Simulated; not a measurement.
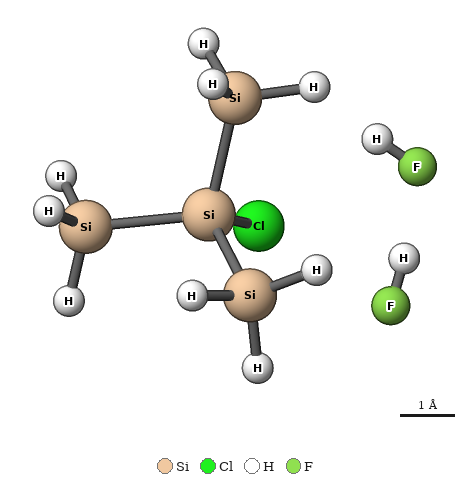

**Figure 1.** The structure as given in the input (ball-and-stick view, seen at a tilt). Bond lengths as drawn: Cl–Si 2.08 Å, F–H 0.93 Å, H–Si 1.48 to 1.50 Å and Si–Si 2.34 to 2.35 Å.

Single-point calculation of Si4H11ClF2

System: Si4H11ClF2.
Method: RKS PBE0-D4/def2-TZVPP.

The geometry is the reactant side of a reaction. The geometry comes from this level: PBE0-D4/def2-TZVP.

**Output**
```
Functional definition: PBE0
  name "PBE0"
  cite "Adamo & Barone, J. Chem. Phys. 110, 6158 (1999) doi:10.1063/1.478522"
  cite "Perdew, Burke & Ernzerhof, Phys. Rev. Lett. 77, 3865 (1996) doi:10.1103/PhysRevLett.77.3865"
  parent pbe
  parameter a = 0.25
  parameter kappa = 0.804
  parameter beta = 0.06672455060314922
  exchange = (1 - a)*pbe_x(kappa = kappa, mu = beta*pi^2/3) + a*exact_x
  correlation = pbe_c(beta = beta)
2450 factors; their error is unknown
mean field evaluation 1: about -49625.9008 eV, gradient 4.4e1 eV
mean field evaluation 2: about -49624.4552 eV, gradient 5.8e1 eV
mean field evaluation 4: about -49628.8130 eV, gradient 1.2e0 eV
mean field evaluation 8: about -49628.8162 eV, gradient 1.9e-2 eV
mean field evaluation 16: about -49628.9354 eV, gradient 7.8e-5 eV
mean field -49628.93544523 eV, -1823.8297379115 hartree, gradient 7.8e-5 eV, S^2 0.000000; 0 other end points of the search recorded, 0 dependent functions left out
reference -49628.93549047 eV, -1823.8297395739 hartree; 51, 51 occupied and 375, 375 virtual orbitals, 2450 factors
Total energy: -49629.41041511 eV, -1823.8471927326 hartree
```

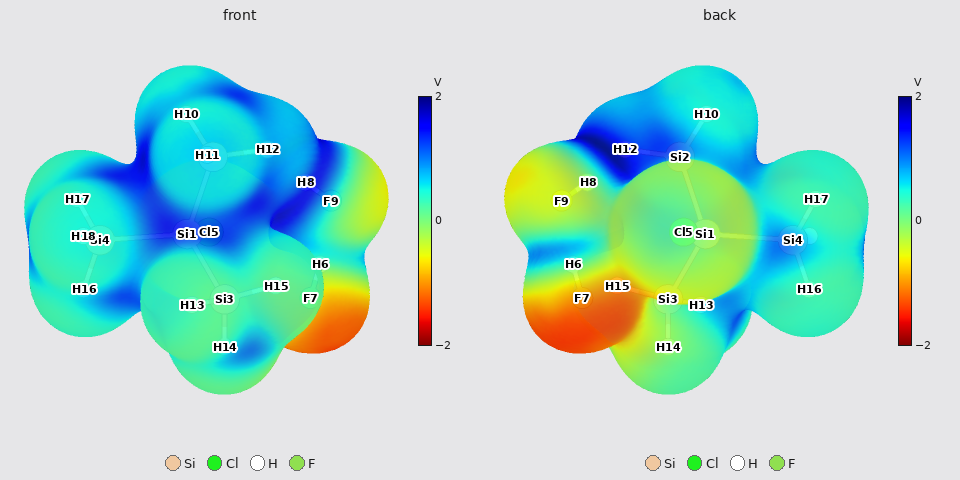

**Figure 2.** The molecular electrostatic potential painted on the density surface at 0.002 e/bohr³, seen face on and from behind; the colour scale runs from red (negative) to blue (positive).

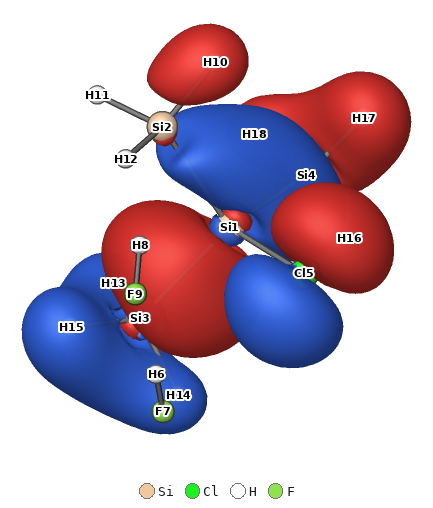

**Figure 3.** One frontier orbital at ±0.06 Å⁻³ᐟ² (red and blue are the two phases), seen at an oblique angle. The HOMO, at −7.94 eV. Its weight (Hirshfeld) is mainly on Si1 (25 %), Si3 (25 %), Cl5 (20 %) and Si4 (15 %).

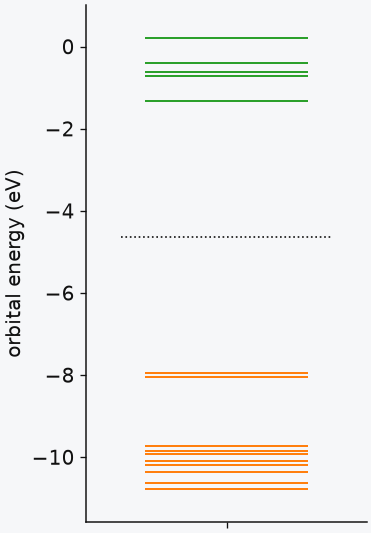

**Figure 4.** Orbital energies near the frontier; the dotted line parts filled from empty levels, and levels within 0.02 eV of each other stand side by side. Highest filled −7.94 eV, lowest empty −1.34 eV, 6.60 eV apart.

This output came from the following input.

**Input**
```yaml
crystal:
  periodic: [false, false, false]
  atoms:
    - {symbol: Si, position_ang: [-0.507667, -0.077732, -0.465159]}
    - {symbol: Si, position_ang: [-1.021337, -0.475571, 1.782450]}
    - {symbol: Si, position_ang: [1.734575, -0.633189, -0.871354]}
    - {symbol: Si, position_ang: [-1.937359, -1.316594, -1.840870]}
    - {symbol: Cl, position_ang: [-0.919724, 1.940260, -0.755913]}
    - {symbol: H, position_ang: [1.995232, 2.551767, 0.518465]}
    - {symbol: F, position_ang: [2.418146, 2.369115, -0.292096]}
    - {symbol: H, position_ang: [0.562951, 1.875913, 2.185239]}
    - {symbol: F, position_ang: [1.181701, 2.561813, 2.053868]}
    - {symbol: H, position_ang: [-2.464385, -0.284732, 2.076624]}
    - {symbol: H, position_ang: [-0.583755, -1.825098, 2.225039]}
    - {symbol: H, position_ang: [-0.280096, 0.510147, 2.639593]}
    - {symbol: H, position_ang: [1.705412, -2.111149, -1.072909]}
    - {symbol: H, position_ang: [2.236402, 0.021251, -2.101582]}
    - {symbol: H, position_ang: [2.591429, -0.342530, 0.303274]}
    - {symbol: H, position_ang: [-1.608248, -1.069488, -3.268712]}
    - {symbol: H, position_ang: [-3.349493, -0.933099, -1.580901]}
    - {symbol: H, position_ang: [-1.753782, -2.761184, -1.534956]}
basis:
  gaussian: {orbitals: def2-TZVPP}
hamiltonian: {xc: pbe0, dispersion: d4}
output: {orbitals: {seedname: orbitals}}
```

Run as:
```bash
dft run in.yaml --threads 4 --pin off --events-out ev --progress --plain --max-ram 66560MiB --backend cuda --devices 0, --max-vram 37GiB
```

**Results in brief**

| quantity | value |
| --- | --- |
| outcome | converged |
| total energy | −49629.4104 eV |
| mean-field energy | −49628.9355 eV |
| dispersion energy | −0.4749 eV |
| SCF solution under orbital rotations | stable |
| HOMO | −7.94 eV |
| LUMO | −1.34 eV |
| hardware | 4 CPU threads and a GPU, shared host |
| wall time | 4.6 s (CPU time 6.2 s) |
| peak memory | 0.91 GiB |

Hardware: one NVIDIA H100 GPU, with 4 threads of AMD EPYC 7R13. The machine and GPU were shared, and the program was a development build.
